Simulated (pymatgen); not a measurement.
# Replacing Sc by In in ScBiO₃: what the powder lines tell

ScBiO₃, monoclinic, space group Cc (No. 9); a = 9.981 Å, b = 5.894 Å, c = 10.150 Å and β = 108.9° (computed by DFT). Kinematic patterns for X-rays of 0.4592 Å, with 20 %, 40 % and 50 % of the Sc atoms replaced at random by In. Each pattern is scaled to its strongest line.

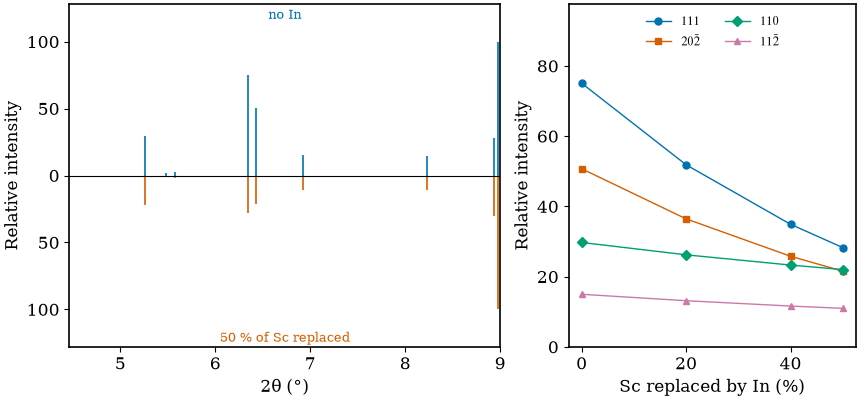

(111) at 6.34° changes most, from 75 % of the strongest line to 28 %. In has 49 electrons, Sc 21, so the site scatters X-rays more strongly, and lines in which it adds to or cancels the other atoms grow or fade. The cell was kept fixed, so the lines stay where they are; in a real solid solution the lattice constants would change too and shift them. The run says nothing on whether this crystal structure is the stable one.

What the underlying runs cost (pymatgen, X-ray powder pattern, ScBiO3): 4 runs, 2.1 to 2.3 s each, on 1 thread of Arm Neoverse N1, shared host.
